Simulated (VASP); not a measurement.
# SnS2 (Berndtite-2T): what each functional gives, and what it costs, part 5 of 6

Wanted: bands and gap of SnS2 (Berndtite-2T) from one functional after another. LASPH is on for some levels and off for others; the table marks which. The start is a cell from a database of measured crystal structures.

VASP 6.6.1, plane waves and PAW; the level of theory is named at each step.

So far, least gap on mesh and path (eV): step 2 (bands, level LDA, k 4×4×3) 1.25; step 8 (bands, level HSE06, k 4×4×3) 2.33; step 9 (bands, level B3LYP, k 4×4×3) 2.68; step 10 (bands, level HSEsol, k 4×4×3) 2.23; step 11 (bands, level PBE0, k 4×4×3) 3.01.

The database entry behind the starting cell differs from later determinations by our own check (c about 0.5 % short), so it need not match the best structure at ambient conditions.

**13. Bands with PBE + SOC**

This step: PBE, spin-orbit coupling; plane waves and PAW (Sn_d, S) (VASP 6.6.1).

Spin-orbit coupling needs spinors and the noncollinear program, where each band holds one electron.

File INCAR:

```
SYSTEM = SnS2
PREC = Accurate
ENCUT = 400
EDIFF = 1E-06
NELM = 100
ISMEAR = 0
SIGMA = 0.02
LREAL = .FALSE.
ALGO = Normal
GGA = PE
LNONCOLLINEAR = .TRUE.
MAGMOM = 0 0 0 0 0 0 0 0 0
NBANDS = 38
GGA_COMPAT = .FALSE.
LASPH = .TRUE.
LSORBIT = .TRUE.
LORBIT = 11
LWAVE = .FALSE.
LCHARG = .FALSE.
KPAR = 4
```

File POSCAR:

```
SnS2
1.0
    3.6390000000      0.0000000000      0.0000000000
   -1.8195000000      3.1514664444      0.0000000000
    0.0000000000      0.0000000000      5.8680000000
Sn S
1 2
Direct
    0.0000000000      0.0000000000      0.0000000000
    0.3333333333      0.6666666667      0.2500000000
    0.6666666667      0.3333333333      0.7500000000
```

File KPOINTS:

```
Automatic mesh
0
Gamma
6 6 3
0 0 0
```

File KPOINTS_OPT:

```
Line mode
16
Line-mode
Reciprocal
  0.00000000   0.00000000   0.00000000 GAMMA
  0.50000000   0.00000000   0.00000000 M

  0.50000000   0.00000000   0.00000000 M
  0.33333333   0.33333333   0.00000000 K

  0.33333333   0.33333333   0.00000000 K
  0.00000000   0.00000000   0.00000000 GAMMA

  0.00000000   0.00000000   0.00000000 GAMMA
  0.00000000   0.00000000   0.50000000 A

  0.00000000   0.00000000   0.50000000 A
  0.50000000   0.00000000   0.50000000 L

  0.50000000   0.00000000   0.50000000 L
  0.33333333   0.33333333   0.50000000 H

  0.33333333   0.33333333   0.50000000 H
  0.00000000   0.00000000   0.50000000 A

  0.50000000   0.00000000   0.50000000 L
  0.50000000   0.00000000   0.00000000 M

  0.33333333   0.33333333   0.00000000 K
  0.33333333   0.33333333   0.50000000 H
```

Potentials, in the order of the species: Sn_d and S (PBE family, release 64).

Started as:

```bash
mpirun -np 4 vasp_ncl
```

Numbers of over 12 decimals in the logs are rounded to 6 here.

Log:

```text
[... set-up lines as in an earlier step ...]
 entering main loop
       N       E                     dE             d eps       ncg     rms          rms(c)
DAV:   1     0.239488162651E+03    0.23949E+03   -0.10135E+04  1444   0.142E+03
DAV:   2     0.234247373246E+02   -0.21606E+03   -0.20513E+03  1362   0.439E+02
DAV:   3    -0.118378005091E+02   -0.35263E+02   -0.34427E+02  1538   0.150E+02
DAV:   4    -0.136235173583E+02   -0.17857E+01   -0.17745E+01  1618   0.378E+01
[...]
DAV:  11    -0.131751224370E+02   -0.17010E-04   -0.19629E-04  1530   0.902E-02    0.394E-02
DAV:  12    -0.131751455139E+02   -0.23077E-04   -0.25215E-05  1456   0.411E-02    0.260E-02
DAV:  13    -0.131751457748E+02   -0.26086E-06   -0.15288E-06  1482   0.136E-02
   1 F= -.13175146E+02 E0= -.13175146E+02  d E =-.182151E-21  mag=    -0.0000    -0.0000    -0.0000
 Start KPOINTS_OPT (optional k-point list driver)
k-point batch [1-17\144]
       N       E                     dE             ncg
DAV:   1     0.167277556728E+04   -0.43013E+04     1432
DAV:   2    -0.207458068508E+04   -0.37474E+04     1362
DAV:   3    -0.268817935095E+04   -0.61360E+03     1576
DAV:   4    -0.271887670412E+04   -0.30697E+02     1510
DAV:   5    -0.271987214039E+04   -0.99544E+00     1846
DAV:   6    -0.271989784034E+04   -0.25700E-01     1748
DAV:   7    -0.271989902487E+04   -0.11845E-02     1960
DAV:   8    -0.271989903261E+04   -0.77332E-05     1548
DAV:   9    -0.271989903276E+04   -0.15650E-06     1056
[...]
k-point batch [137-144\144]
       N       E                     dE             ncg
DAV:   1     0.798564176190E+04   -0.61523E+04      652
DAV:   2     0.627241418550E+04   -0.17132E+04      616
DAV:   3     0.599582597429E+04   -0.27659E+03      718
DAV:   4     0.598236502673E+04   -0.13461E+02      784
DAV:   5     0.598197245130E+04   -0.39258E+00      876
DAV:   6     0.598196390256E+04   -0.85487E-02      818
DAV:   7     0.598196340523E+04   -0.49733E-03      914
DAV:   8     0.598196339846E+04   -0.67769E-05      780
DAV:   9     0.598196339839E+04   -0.71332E-07      546
```

Wall time 2.5 min (4 MPI ranks of AMD EPYC 7R43, shared host); peak memory 1 GiB; 9.7 min of CPU time.

OUTCAR, selected parts (step 13):

```text
  Total        1.8165621      1.8165621      1.6628737      0.0000000      0.0000000      0.0000000
  in kB       43.2489910     43.2489910     39.5899534      0.0000000      0.0000000      0.0000000
  external PRESSURE =      42.0293118 kB  Pullay stress =       0.0000000 kB

 POSITION                                       TOTAL-FORCE (eV/Angst)
 -----------------------------------------------------------------------------------
      0.00000      0.00000      0.00000        -0.000000      0.000000      0.000000
     -0.00000      2.10098      1.46700        -0.000000      0.000000      0.223517
      1.81950      1.05049      4.40100         0.000000      0.000000     -0.223517
 -----------------------------------------------------------------------------------
    total drift:                               -0.000000      0.000000     -0.000000

  FREE ENERGIE OF THE ION-ELECTRON SYSTEM (eV)
  ---------------------------------------------------
  free  energy   TOTEN  =       -13.1751457748 eV

  energy  without entropy=      -13.1751457748  energy(sigma->0) =      -13.17514577

 magnetization (x)
# of ion       s       p       d       tot
------------------------------------------
    1        0.000   0.000   0.000   0.000
    2       -0.000  -0.000   0.000  -0.000
    3        0.000  -0.000   0.000  -0.000
--------------------------------------------------
tot         -0.000  -0.000   0.000  -0.000

 magnetization (y)
# of ion       s       p       d       tot
------------------------------------------
    1        0.000   0.000  -0.000  -0.000
    2        0.000   0.000   0.000   0.000
    3        0.000  -0.000   0.000  -0.000
--------------------------------------------------
tot          0.000   0.000  -0.000  -0.000

 magnetization (z)
# of ion       s       p       d       tot
------------------------------------------
    1       -0.000   0.000   0.000  -0.000
    2        0.000   0.000   0.000   0.000
    3        0.000   0.000   0.000   0.000
--------------------------------------------------
tot         -0.000   0.000   0.000  -0.000

[... 1 part as in an earlier step ...]

[... 2 further parts left out ...]
[key lines of the parts left out:]
E-fermi :   4.9332
```

LASPH is switched on together with spin-orbit coupling, so the change from the scalar run holds both.

The electronic bands at the labelled points (eV, zero at the valence-band top; v1 is the highest filled band, c1 the lowest empty one):

```tsv
point	v4	v3	v2	v1	c1	c2	c3	c4
Γ	-0.36	-0.36	-0.01	-0.01	1.99	1.99	3.62	3.62
M	-1.06	-1.06	-0.31	-0.31	1.72	1.72	4.47	4.47
K	-1.44	-1.44	-1.44	-1.44	2.04	2.04	6.87	6.87
Γ	-0.36	-0.36	-0.01	-0.01	1.99	1.99	3.62	3.62
A	-0.26	-0.26	-0.22	-0.22	3.15	3.15	3.69	3.69
L	-0.76	-0.76	-0.66	-0.66	1.50	1.50	4.68	4.68
H	-0.38	-0.38	-0.36	-0.36	3.08	3.08	5.26	5.26
A	-0.26	-0.26	-0.22	-0.22	3.15	3.15	3.69	3.69
jump to L	-0.76	-0.76	-0.66	-0.66	1.50	1.50	4.68	4.68
M	-1.06	-1.06	-0.31	-0.31	1.72	1.72	4.47	4.47
jump to K	-1.44	-1.44	-1.44	-1.44	2.04	2.04	6.87	6.87
H	-0.38	-0.38	-0.36	-0.36	3.08	3.08	5.26	5.26
```

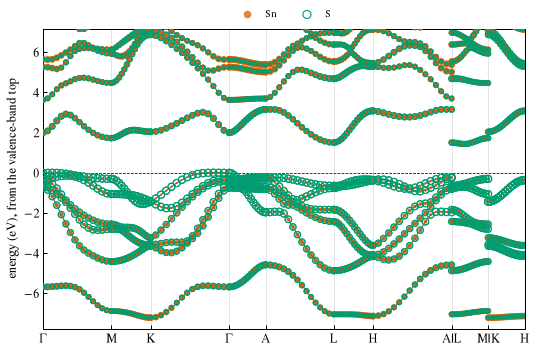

Electronic bands along the path; dots are coloured as in the legend, and their area grows with the weight.

The gap is 1.43 eV, indirect. Against PBE that is +0.01 eV, on another mesh; this run took 2.6 times the core time.

**14. Starting orbitals for the hybrid with PBE + SOC**

Again a semilocal start for the hybrid that follows.

Edit INCAR of step 13 so:

```diff
@@ -3,3 +3,3 @@
 ENCUT = 400
-EDIFF = 1E-06
+EDIFF = 1E-05
 NELM = 100
@@ -17,3 +17,3 @@
 LORBIT = 11
-LWAVE = .FALSE.
+LWAVE = .TRUE.
 LCHARG = .FALSE.
```

POSCAR is that of step 13.

File KPOINTS:

```
Automatic mesh
0
Gamma
4 4 3
0 0 0
```

Started as:

```bash
mpirun -np 4 vasp_ncl
```

Log:

```text
[... set-up lines as in an earlier step ...]
 entering main loop
       N       E                     dE             d eps       ncg     rms          rms(c)
DAV:   1     0.236359366706E+03    0.23636E+03   -0.10067E+04   732   0.142E+03
DAV:   2     0.228401313306E+02   -0.21352E+03   -0.20302E+03   708   0.417E+02
DAV:   3    -0.117752601474E+02   -0.34615E+02   -0.33666E+02   810   0.148E+02
DAV:   4    -0.135707290320E+02   -0.17955E+01   -0.17851E+01   828   0.371E+01
DAV:   5    -0.136273831456E+02   -0.56654E-01   -0.56621E-01   982   0.661E+00    0.888E+00
DAV:   6    -0.131319417495E+02    0.49544E+00   -0.66699E-01   990   0.112E+01    0.626E+00
DAV:   7    -0.131064519671E+02    0.25490E-01   -0.32345E-01   868   0.372E+00    0.223E+00
DAV:   8    -0.131058749121E+02    0.57705E-03   -0.26545E-02   946   0.177E+00    0.104E+00
DAV:   9    -0.131062475183E+02   -0.37261E-03   -0.27514E-03   868   0.379E-01    0.302E-01
DAV:  10    -0.131063053556E+02   -0.57837E-04   -0.54894E-04   962   0.242E-01    0.118E-01
DAV:  11    -0.131063233929E+02   -0.18037E-04   -0.19891E-04   798   0.912E-02    0.398E-02
DAV:  12    -0.131063489838E+02   -0.25591E-04   -0.26787E-05   686   0.417E-02    0.249E-02
DAV:  13    -0.131063494606E+02   -0.47678E-06   -0.13856E-06   492   0.146E-02
   1 F= -.13106349E+02 E0= -.13106349E+02  d E =-.116788E-18  mag=     0.0000    -0.0000    -0.0000
 writing wavefunctions
```

The job ended after 18 s (4 MPI ranks; peak memory 0.89 GiB).

OUTCAR, selected parts (step 14):

```text
   k-points           NKPTS =      9   k-points in BZ     NKDIM =      9   number of bands    NBANDS=     38

   NELECT =      26.0000    total number of electrons

 E-fermi :   4.9400

 k-point     1 :       0.0000    0.0000    0.0000
  band No.  band energies     occupation
    ...
     22       4.4290      1.00000
     23       4.4738      1.00000
     24       4.4738      1.00000
     25       4.8213      1.00000
     26       4.8213      1.00000
     27       6.8163      0.00000
     28       6.8163      0.00000
     29       8.4468      0.00000
     30       8.4468      0.00000
     31      10.0806      0.00000
    ...

  Total        2.0644354      2.0644354      1.5330312      0.0000000      0.0000000      0.0000000
  in kB       49.1503977     49.1503977     36.4986440      0.0000000      0.0000000      0.0000000
  external PRESSURE =      44.9331465 kB  Pullay stress =       0.0000000 kB

 POSITION                                       TOTAL-FORCE (eV/Angst)
 -----------------------------------------------------------------------------------
      0.00000      0.00000      0.00000         0.000000      0.000000      0.000000
     -0.00000      2.10098      1.46700        -0.000000     -0.000000      0.186104
      1.81950      1.05049      4.40100         0.000000      0.000000     -0.186104
 -----------------------------------------------------------------------------------
    total drift:                               -0.000000      0.000000      0.000000

  FREE ENERGIE OF THE ION-ELECTRON SYSTEM (eV)
  ---------------------------------------------------
  free  energy   TOTEN  =       -13.1063494606 eV

  energy  without entropy=      -13.1063494606  energy(sigma->0) =      -13.10634946

 Spin-Orbit-Coupling matrix elements
 Ion:    1  E_soc:     -0.0864172
 Ion:    2  E_soc:     -0.0021386
 Ion:    3  E_soc:     -0.0021386

 magnetization (x)
# of ion       s       p       d       tot
------------------------------------------
    1        0.000   0.000   0.000   0.000
    2        0.000   0.000   0.000   0.000
    3       -0.000   0.000   0.000   0.000
--------------------------------------------------
tot         -0.000   0.000   0.000   0.000

 magnetization (y)
# of ion       s       p       d       tot
------------------------------------------
    1        0.000   0.000   0.000   0.000
    2       -0.000  -0.000   0.000  -0.000
    3        0.000   0.000   0.000   0.000
--------------------------------------------------
tot          0.000  -0.000   0.000  -0.000

 magnetization (z)
# of ion       s       p       d       tot
------------------------------------------
    1        0.000   0.000   0.000   0.000
    2        0.000   0.000   0.000   0.000
    3        0.000   0.000   0.000   0.000
--------------------------------------------------
tot          0.000   0.000   0.000   0.000

[... 7 parts as in an earlier step ...]

[... 9 further parts left out ...]
```

This step gave:

| Quantity | Value |
| --- | --- |
| irreducible k-points | 9 |
| free energy (TOTEN) | -13.11 eV |
| Fermi energy | 4.94 eV |
| pressure | 4.493 GPa |
| valence top at k | 0, 0, 0 |
| least direct gap at k | 0.5, 0, 0.3333 |
| gap on the k-mesh | 1.434 eV |
| least direct gap on the k-mesh | 1.989 eV |

On-site spin-orbit energy by atom:

```tsv
atom	on-site spin-orbit energy (eV)
Sn1	-0.0864
S2	-0.0021
S3	-0.0021
```

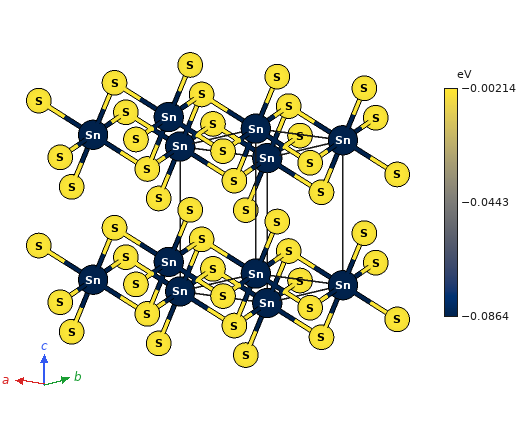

Atoms coloured by on-site spin-orbit energy. 2×1×1 cells are drawn. Some periodic images of atoms are drawn too.

Force by atom:

```tsv
atom	x (eV/Å)	y (eV/Å)	z (eV/Å)	size
Sn1	0.000	0.000	0.000	0.000
S2	0.000	0.000	0.186	0.186
S3	0.000	0.000	-0.186	0.186
```

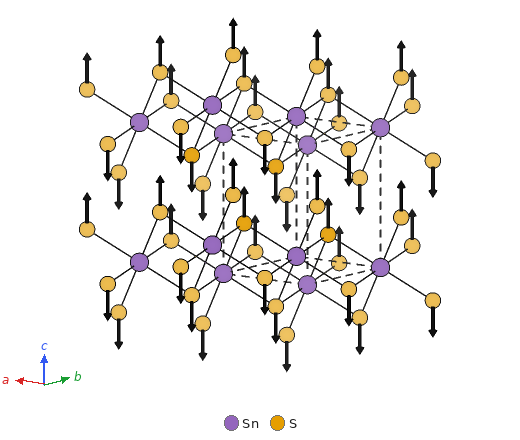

Force as arrows, the longest 0.186 eV/Å. 2×1×1 cells are drawn. Some periodic images of atoms are drawn too.

**15. Bands with HSE06 + SOC**

This step: HSE06, spin-orbit coupling; plane waves and PAW (Sn_d, S) (VASP 6.6.1).

File INCAR:

```
SYSTEM = SnS2
PREC = Accurate
ENCUT = 400
EDIFF = 1E-06
NELM = 100
ISMEAR = 0
SIGMA = 0.02
LREAL = .FALSE.
ALGO = Normal
LHFCALC = .TRUE.
AEXX = 0.25
GGA = PE
HFSCREEN = 0.2
LASPH = .TRUE.
LNONCOLLINEAR = .TRUE.
MAGMOM = 0 0 0 0 0 0 0 0 0
NBANDS = 38
GGA_COMPAT = .FALSE.
LSORBIT = .TRUE.
PRECFOCK = Fast
LORBIT = 11
LWAVE = .FALSE.
LCHARG = .FALSE.
KPAR = 4
```

POSCAR is that of step 14.

KPOINTS is that of step 14.

Edit KPOINTS_OPT of step 13 so:

```diff
@@ -1,3 +1,3 @@
 Line mode
-16
+6
 Line-mode
```

The WAVECAR or CHGCAR of an earlier step is read.

Started as:

```bash
mpirun -np 4 vasp_ncl
```

Log:

```text
[... set-up lines as in an earlier step ...]
 entering main loop
       N       E                     dE             d eps       ncg     rms          rms(c)
DAV:   1    -0.161946209802E+02   -0.16195E+02   -0.42582E-01   790   0.607E+00    0.150E+00
DAV:   2    -0.162038958676E+02   -0.92749E-02   -0.44803E-02   736   0.130E+00    0.977E-01
DAV:   3    -0.162031862105E+02    0.70966E-03   -0.30363E-03  1054   0.439E-01    0.627E-01
DAV:   4    -0.162029536964E+02    0.23251E-03   -0.31668E-04   804   0.153E-01    0.361E-01
DAV:   5    -0.162028713591E+02    0.82337E-04   -0.60810E-05   848   0.759E-02    0.205E-01
DAV:   6    -0.162028434419E+02    0.27917E-04   -0.26235E-05   800   0.428E-02    0.114E-01
DAV:   7    -0.162028361766E+02    0.72652E-05   -0.82646E-06   762   0.228E-02    0.668E-02
DAV:   8    -0.162028339581E+02    0.22185E-05   -0.17382E-06   692   0.123E-02    0.395E-02
DAV:   9    -0.162028334652E+02    0.49285E-06   -0.46557E-07   440   0.736E-03
   1 F= -.16202833E+02 E0= -.16202833E+02  d E =-.352397E-22  mag=     0.0000     0.0000     0.0000
 Start KPOINTS_OPT (optional k-point list driver)
k-point batch [1-9\54]
       N       E                     dE             ncg
DAV:   1     0.727015411240E+03   -0.35182E+04      750
DAV:   2    -0.144528938711E+04   -0.21723E+04      708
DAV:   3    -0.181971916467E+04   -0.37443E+03      794
DAV:   4    -0.184504425966E+04   -0.25325E+02      808
DAV:   5    -0.184586851988E+04   -0.82426E+00      984
DAV:   6    -0.184588974471E+04   -0.21225E-01     1000
DAV:   7    -0.184589030265E+04   -0.55794E-03     1010
DAV:   8    -0.184589031042E+04   -0.77650E-05      868
DAV:   9    -0.184589031054E+04   -0.12032E-06      564
[...]
k-point batch [46-54\54]
       N       E                     dE             ncg
DAV:   1     0.647217157917E+03   -0.67634E+04      722
DAV:   2    -0.153192308354E+04   -0.21791E+04      734
DAV:   3    -0.188849160091E+04   -0.35657E+03      758
DAV:   4    -0.190918922520E+04   -0.20698E+02      852
DAV:   5    -0.190985548757E+04   -0.66626E+00      962
DAV:   6    -0.190987500901E+04   -0.19521E-01      992
DAV:   7    -0.190987591971E+04   -0.91070E-03     1032
DAV:   8    -0.190987594115E+04   -0.21447E-04      834
DAV:   9    -0.190987594169E+04   -0.53492E-06      604
```

The job ended after 53 min (4 MPI ranks; peak memory 1.5 GiB; 3.5 h of CPU time).

From OUTCAR (step 15):

```text
 POSITION                                       TOTAL-FORCE (eV/Angst)
 -----------------------------------------------------------------------------------
      0.00000      0.00000      0.00000         0.000000      0.000000      0.000000
     -0.00000      2.10098      1.46700         0.000000      0.000000     -0.294631
      1.81950      1.05049      4.40100         0.000000     -0.000000      0.294631
 -----------------------------------------------------------------------------------
    total drift:                                0.000000      0.000000      0.000001

  FREE ENERGIE OF THE ION-ELECTRON SYSTEM (eV)
  ---------------------------------------------------
  free  energy   TOTEN  =       -16.2028334652 eV

  energy  without entropy=      -16.2028334652  energy(sigma->0) =      -16.20283347

 magnetization (x)
# of ion       s       p       d       tot
------------------------------------------
    1        0.000  -0.000  -0.000  -0.000
    2        0.000  -0.000   0.000  -0.000
    3        0.000  -0.000   0.000  -0.000
--------------------------------------------------
tot          0.000  -0.000  -0.000  -0.000

 magnetization (y)
# of ion       s       p       d       tot
------------------------------------------
    1        0.000  -0.000   0.000  -0.000
    2        0.000   0.000   0.000   0.000
    3        0.000  -0.000   0.000  -0.000
--------------------------------------------------
tot          0.000  -0.000   0.000  -0.000

 magnetization (z)
# of ion       s       p       d       tot
------------------------------------------
    1        0.000  -0.000   0.000  -0.000
    2        0.000   0.000   0.000   0.000
    3        0.000   0.000   0.000   0.000
--------------------------------------------------
tot          0.000  -0.000   0.000  -0.000

[... 1 part as in an earlier step ...]

[... 2 further parts left out ...]
[key lines of the parts left out:]
E-fermi :   4.2910
```

Electronic bands along the path, in eV, zero at the valence-band top; v1 is the highest filled band, c1 the lowest empty one:

```tsv
point	v4	v3	v2	v1	c1	c2	c3	c4
Γ	-0.34	-0.34	-0.02	-0.02	2.99	2.99	4.62	4.62
M	-1.10	-1.10	-0.29	-0.29	2.59	2.59	5.51	5.51
K	-1.55	-1.55	-1.54	-1.54	2.97	2.97	8.15	8.15
Γ	-0.34	-0.34	-0.02	-0.02	2.99	2.99	4.62	4.62
A	-0.24	-0.24	-0.19	-0.19	4.20	4.20	4.70	4.70
L	-0.81	-0.81	-0.67	-0.67	2.39	2.39	5.71	5.71
H	-0.40	-0.40	-0.37	-0.37	4.14	4.14	6.36	6.36
A	-0.24	-0.24	-0.19	-0.19	4.20	4.20	4.70	4.70
jump to L	-0.81	-0.81	-0.67	-0.67	2.39	2.39	5.71	5.71
M	-1.10	-1.10	-0.29	-0.29	2.59	2.59	5.51	5.51
jump to K	-1.55	-1.55	-1.54	-1.54	2.97	2.97	8.15	8.15
H	-0.40	-0.40	-0.37	-0.37	4.14	4.14	6.36	6.36
```

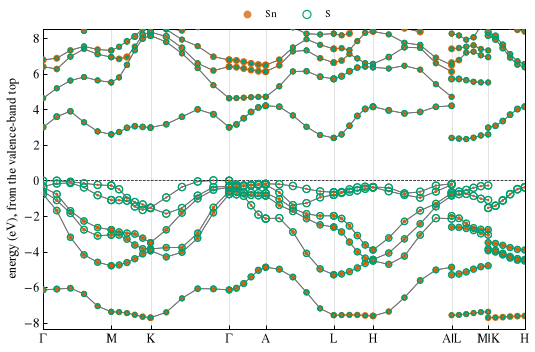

Electronic bands along the path; dots are coloured as in the legend, and their area grows with the weight.

The gap is 2.32 eV, indirect. That is the gap of HSE06 again; this run took 5.7 times the core time.

(Part 5 of 6 ends here.)

[Lines on the potential files, build, host, timing and source positions are cut from VASP's logs without a mark.]

[Logs are printed without paths, hosts, clocks, repeated set-up lines and the standing remarks that a program may print on its own settings, such as how far it seeks lower states.]

[Hosts, paths, dates, database ids (printed as entryN), source tags and the programs' standing remarks are cut or masked in the printed files.]

[A measured line is paired with the nearest computed mode of its activity, which favours agreement.]

[In band tables of VASP the shares of atoms and orbitals are scaled to a sum of 1 inside the atoms' spheres.]
